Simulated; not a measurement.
# GeC+ (quartet): trial inputs and their diagnosis

3 inputs are run for GeC+ (quartet) as typed; the log has to tell whether the result can be used and what must change.

Method: the settings change from run to run; program: unnamed code, Gaussian basis.

9 further runs of the same task are left out: 5 that didn't finish, 4 set aside as unsound or not needed.

**1. The geometry**

The geometry is a PBE0/def2-TZVP stationary point (not a proven minimum). No spin-orbit coupling is included. The filled d shell of Ge may be among the frozen orbitals whatever the setting's name suggests; the logs give the count.

2 atoms, charge 1, spin multiplicity 4.

Atoms are counted from 1 here; the program's logs count them from 0.

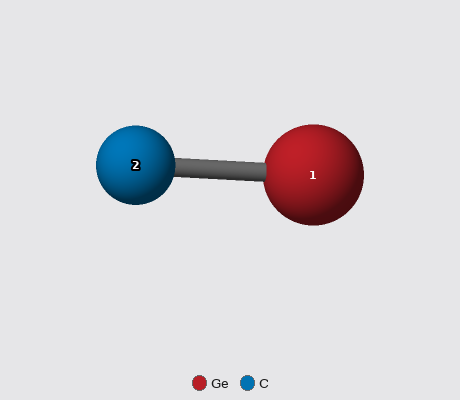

The geometry (germanium red, carbon blue); atoms are numbered from 1 in the order of the file.

**2. Try 1**

File in.yaml:

```yaml
crystal:
  periodic: [false, false, false]
  atoms:
    - {symbol: Ge, position_ang: [0.000000, 0.000000, 0.000000]}
    - {symbol: C, position_ang: [0.000000, 0.000000, 1.910400]}
basis:
  gaussian: {orbitals: cc-pVDZ}
total_charge: 1
magnetization: {spin_polarized: false, initial_magnetization: 3}
correlation: {method: sc_nevpt2, electrons: outside_noble_gas, active_space: {window: {electrons: 2, orbitals: 1}}}
```

On the command line:

```
> dft run in.yaml --threads 1 --pin off --events-out ev --progress --plain --max-ram 2393MiB
```

Log:

```text
Functional definition: HF
  name "HF"
  cite "Fock, Z. Phys. 61, 126 (1930) doi:10.1007/BF01340294"
  parent pbe
  exchange = exact_x
  correlation = 0
462 factors; integrals over basis functions are off by at most 7.2e-4 eV
mean field evaluation 1: about -57489.1089 eV, gradient 1.6e1 eV
mean field evaluation 2: about -57489.1115 eV, gradient 1.6e1 eV
mean field evaluation 4: about -57491.0594 eV, gradient 3.0e0 eV
mean field evaluation 8: about -57491.6096 eV, gradient 3.4e-1 eV
mean field -57491.61105059 eV, -2112.7777368955 hartree, gradient 1.2e-6 eV, S^2 3.750000; 0 other end points of the search recorded, 0 dependent functions left out
reference -57491.61105059 eV, -2112.7777368955 hartree; 20, 17 occupied and 21, 24 virtual orbitals, 462 factors
Error: 2 electrons in 1 orbitals form no window around the highest filled level of the reference
```

It took 1 s on 1 thread of Arm Neoverse V1, shared host.

Diagnosis: The run stopped with an error. The active window can't be built from these electrons and orbitals. Cure: choose counts that fit the spin, the electrons and the basis.

**3. Try 2**

File in.yaml:

```yaml
crystal:
  periodic: [false, false, false]
  atoms:
    - {symbol: Ge, position_ang: [0.000000, 0.000000, 0.000000]}
    - {symbol: C, position_ang: [0.000000, 0.000000, 1.910400]}
basis:
  gaussian: {orbitals: cc-pVDZ, point_charges: [{charge: 1.00, position_ang: [4.116, 0.319, -0.741]}]}
total_charge: 1
magnetization: {spin_polarized: false, initial_magnetization: 3}
correlation: {method: mrci, electrons: all}
```

Launched as before.

Log:

```text
Error: YAML parse error: error: line 10 column 23: unknown variant `mrci`, expected one of mp2, rpa, ccsd, ccsd_t, bccd, bccd_t, ccsdt, ccsdt_q, ccsdt_q_b, ccsdtq, fci, sc_nevpt2, fic_nevpt4_sd, fic_mrcisd_q, fic_mrcisd_q_relaxed
  --> <input>:10:23
   |
 8 | total_charge: 1
 9 | magnetization: {spin_polarized: false, initial_magnetization: 3}
10 | correlation: {method: mrci, electrons: all}
   |                       ^ unknown variant `mrci`, expected one of mp2, rpa, ccsd, ccsd_t, bccd, bccd_t, ccsdt, ccsdt_q, ccsdt_q_b, ccsdtq, fci, sc_nevpt2, fic_nevpt4_sd, fic_mrcisd_q, fic_mrcisd_q_relaxed
```

Run time: 0.03 s. Hardware: 1 thread of Arm Neoverse V1, shared host.

What is wrong: The run was refused. The method's name isn't one that the program knows. Cure: name one from the list in the message.

**4. Try 3**

File in.yaml:

```yaml
crystal:
  periodic: [false, false, false]
  atoms:
    - {symbol: Ge, position_ang: [0.000000, 0.000000, 0.000000]}
    - {symbol: C, position_ang: [0.000000, 0.000000, 1.910400]}
basis:
  gaussian: {orbitals: cc-pVDZ}
total_charge: 1
magnetization: {spin_polarized: false, initial_magnetization: 3}
hamiltonian: {xc: {name: PBE}}
correlation: {method: bccd_t, electrons: all}
nroots: 3
output: {forces: true}
```

The command is unchanged.

Log:

```text
Error: YAML parse error: error: line 12 column 1: unknown field `nroots`, expected one of crystal, accuracy, basis, kpoints, hamiltonian, magnetization, projection, total_charge, correlation, batch, efield, external_charges, scf, relax, neb, saddle, md, ramp, phonons, dielectric, real_time, elastic, magnetic_configurations, gw, evaluate, workflow, output, checkpoint, execution
  --> <input>:12:1
   |
10 | hamiltonian: {xc: {name: PBE}}
11 | correlation: {method: bccd_t, electrons: all}
12 | nroots: 3
   | ^ unknown field `nroots`, expected one of crystal, accuracy, basis, kpoints, hamiltonian, magnetization, projection, total_charge, correlation, batch, efield, external_charges, scf, relax, neb, saddle, md, ramp, phonons, dielectric, real_time, elastic, magnetic_configurations, gw, evaluate, workflow, output, checkpoint, execution
13 | output: {forces: true}
   |
```

Run time: 0.03 s. Hardware: 1 thread of Arm Neoverse V1, shared host.

Diagnosis: The run was refused. The input holds a key that the program doesn't read here. Fix: remove it or spell it as the reference does.

**5. How the runs ended**

| try | level | ended | cause | time |
| --- | --- | --- | --- | --- |
| 1 | NEVPT2(2,1)/cc-pVDZ | stopped by an error | the active window can't be built from these electrons and orbitals | 1 s |
| 2 | 'mrci'/cc-pVDZ | refused | the method's name isn't one that the program knows | 0.03 s |
| 3 | BCCD(T)/cc-pVDZ | refused | the input holds a key that the program doesn't read here | 0.03 s |

1 stopped by an error, 2 refused.
